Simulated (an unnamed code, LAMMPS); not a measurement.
# Settings and their price: liquid aqueous ZnCl2 at 298 K (333 atoms)

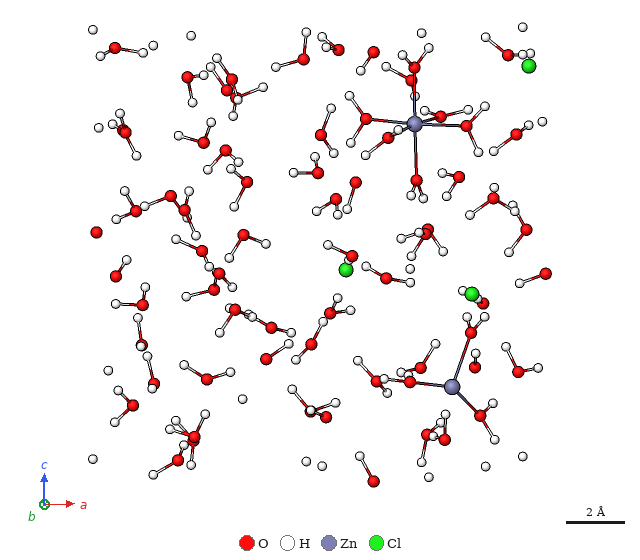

The cell (oxygen red, hydrogen white, zinc blue, chlorine green). Drawn is a slice 9 Å thick, seen along the normal of the ac plane. Bonds to atoms that aren't drawn are left out.

Density of this cell: 1.12 g/cm³. The cell holds 333 atoms: 109 O, 218 H, 2 Zn and 4 Cl. Cell: a = 14.933 Å, b = 14.933 Å, c = 14.933 Å, α = 90.0°, β = 90.0°, γ = 90.0°. 109 H2O, 2 Zn2+, 4 Cl- placed at random, at 1.11 g/cm³; overlaps pushed apart, then 10 ps at 398 K with divalent ions of Li, Roberts, Chakravorty and Merz (J. Chem. Theory Comput. 9, 2733 (2013)); Joung-Cheatham ions (J. Phys. Chem. B 112, 9020 (2008)); SPC/E water (Berendsen, Grigera and Straatsma, J. Phys. Chem. 91, 6269 (1987)). Snapshot after 20 ps at 298 K and fixed volume.

Geometry: as built.

Reference run: Kohn-Sham DFT, PBE, PAW (set soft_2), plane waves (unnamed code), cutoff 420 eV, Γ point, gaussian smearing of 0.05 eV.

* r.m.s. force component: 0.578 eV/Å
* pressure: -1.162 GPa
* gap (highest filled to lowest empty level): 3.552 eV
* SCF cycles: 9
* time: 12 s on 1 × NVIDIA H100 80GB HBM3 with 6 threads of AMD EPYC 7R13 (Zen 3), shared host

**Question.** The same geometry is run again with each of these changes. How far do the results move, and how long does each run take?
- functional HSE06
- functional r2SCAN (500 eV)
- functional LDA
- functional PBE0
- functional PBEsol

Differences are against the plane-wave reference (Kohn-Sham DFT, PBE, PAW (set soft_2), plane waves), whose r.m.s. force component is 0.578 eV/Å. Times are for 1 × NVIDIA H100 80GB HBM3 with 6 threads of AMD EPYC 7R13 (Zen 3), shared host. The reference's time includes grids, which some other runs skip.

```tsv
run	Δ force, r.m.s. (meV/Å)	share of r.m.s. force (%)	Δ pressure (GPa)	Δ gap (eV)	cycles	time	host memory (GiB)	planned on the GPU (GiB)
reference	-	-	-	-	9	12 s	1.6	8.6
functional HSE06	351	60.7	-2.29	2.03	16	2.6 min	13	12
functional r2SCAN (500 eV)	261	45.2	-2.33	0.520	10	8.7 s	2.3	11
functional LDA	198	34.3	-1.92	-0.395	10	5.8 s	1.6	8.6
functional PBE0	352	60.9	-2.32	2.80	17	2.9 min	13	12
functional PBEsol	114	19.8	-0.720	-0.0992	10	6 s	1.6	8.6
```

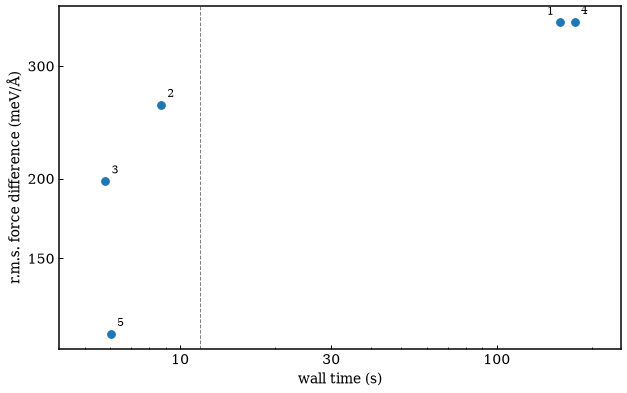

Force difference from the reference against wall time; the dashed line marks the reference's time. Points: 1 functional HSE06; 2 functional r2SCAN (500 eV); 3 functional LDA; 4 functional PBE0; 5 functional PBEsol.

Among the changes of functional, dispersion, potentials or spin set against this reference, functional PBE0 moves the forces most, by 352 meV/Å r.m.s. (61 %). The gap changes by +2.03 eV with HSE06. 

[Logs are printed without paths, hosts, clocks, repeated set-up lines and the standing remarks that a program may print on its own settings, such as how far it seeks lower states.]

[Hosts, paths, dates, database ids (printed as entryN), source tags and the programs' standing remarks are cut or masked in the printed files.]
